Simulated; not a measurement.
**AlH4+ (quintet): inputs that go wrong**

2 inputs are run for AlH4+ (quintet) as typed; the log has to tell whether the result can be used and what must change.

Computed with an electronic-structure code, Gaussian basis. Level: the settings change from run to run.

9 further runs of the same task are left out: 3 for a known fault of the program, 1 that didn't finish, 5 set aside as unsound or not needed.

## (1) The system

The geometry is a PBE0/def2-TZVP stationary point (not a proven minimum) of the parent state, kept for this charge and spin.

5 atoms, charge 1, spin multiplicity 5.

Atoms are counted from 1 here; the program's logs count them from 0.

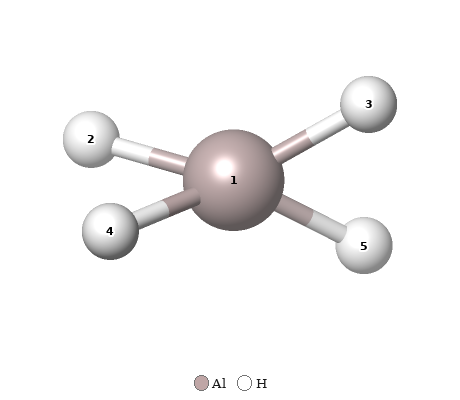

The geometry (aluminium light grey, hydrogen white); atoms are numbered from 1 in the order of the file.

## (2) Try 1

Contents of in.yaml:

```yaml
crystal:
  periodic: [false, false, false]
  atoms:
    - {symbol: Al, position_ang: [0.000000, 0.000000, 0.000000]}
    - {symbol: H, position_ang: [0.621180, 1.410429, 0.625916]}
    - {symbol: H, position_ang: [-0.624953, -1.407416, 0.628935]}
    - {symbol: H, position_ang: [-0.629895, 1.403521, -0.632699]}
    - {symbol: H, position_ang: [0.633669, -1.406534, -0.622152]}
basis:
  gaussian: {orbitals: def2-SVP, fitting: {mean_field: def2-universal-jkfit}}
total_charge: 1
magnetization: {spin_polarized: false, initial_magnetization: 4}
correlation: {method: fic_mrcisd_q, electrons: outside_noble_gas, active_space: {window: {electrons: 6, orbitals: 6}, places: [1, 2]}}
```

Run with:

```
$ dft run in.yaml --threads 1 --pin off --events-out ev --progress --plain --max-ram 2393MiB
```

The program printed:

```text
Error: invalid value for `correlation.active_space`: name one of window, places and ras
```

Wall time 0.03 s (1 thread of Arm Neoverse V2, shared host).

What is wrong: The run was refused. The active space is defined twice. Fix: keep one definition.

## (3) Try 2

Contents of in.yaml:

```yaml
crystal:
  periodic: [false, false, false]
  atoms:
    - {symbol: Al, position_ang: [0.000000, 0.000000, 0.000000]}
    - {symbol: H, position_ang: [0.621180, 1.410429, 0.625916]}
    - {symbol: H, position_ang: [-0.624953, -1.407416, 0.628935]}
    - {symbol: H, position_ang: [-0.629895, 1.403521, -0.632699]}
    - {symbol: H, position_ang: [0.633669, -1.406534, -0.622152]}
basis:
  gaussian: {orbitals: "6-31++G**", fitting: {mean_field: def2-universal-jkfit}}
total_charge: 1
magnetization: {spin_polarized: false, initial_magnetization: 4}
correlation: {active_space: {ras: {orbitals: [1, 4, 37], electrons: 26, max_holes: 2, max_particles: 2}, fixed_orbitals: true}}
output: {forces: true}
```

The command is unchanged.

The program printed:

```text
Functional definition: HF
  name "HF"
  cite "Fock, Z. Phys. 61, 126 (1930) doi:10.1007/BF01340294"
  parent pbe
  exchange = exact_x
  correlation = 0
200 factors; integrals over basis functions are off by at most 3.8e-1 eV
mean field evaluation 1: about -6624.7892 eV, gradient 8.1e0 eV
mean field evaluation 2: about -6625.7027 eV, gradient 2.3e0 eV
mean field evaluation 4: about -6625.8002 eV, gradient 3.4e-1 eV
mean field evaluation 8: about -6625.1702 eV, gradient 4.5e0 eV
mean field evaluation 16: about -6625.6905 eV, gradient 1.7e0 eV
mean field evaluation 32: about -6625.0470 eV, gradient 1.1e0 eV
mean field -6625.80226289 eV, -243.4937420310 hartree, gradient 4.9e-7 eV, S^2 6.000000; 7 other end points of the search recorded, 0 dependent functions left out
reference -6625.80226289 eV, -243.4937420310 hartree; 10, 6 occupied and 37, 41 virtual orbitals, 200 factors
Error: 26 electrons in 42 orbitals form no window around the highest filled level of the reference
```

Run time: 0.3 s. Hardware: 1 thread of Arm Neoverse V2, shared host.

**Diagnosis.** The run stopped with an error. The electron count of the restricted space is wrong. Cure: count the correlated electrons again.

## (4) Summary

```csv
try,level,ended,cause,time
1,"MRCISD+Q(6,6)/def2-SVP",refused,the active space is defined twice,0.03 s
2,CISD/6-31++G**,stopped by an error,the electron count of the restricted space is wrong,0.3 s
```

1 refused, 1 stopped by an error.
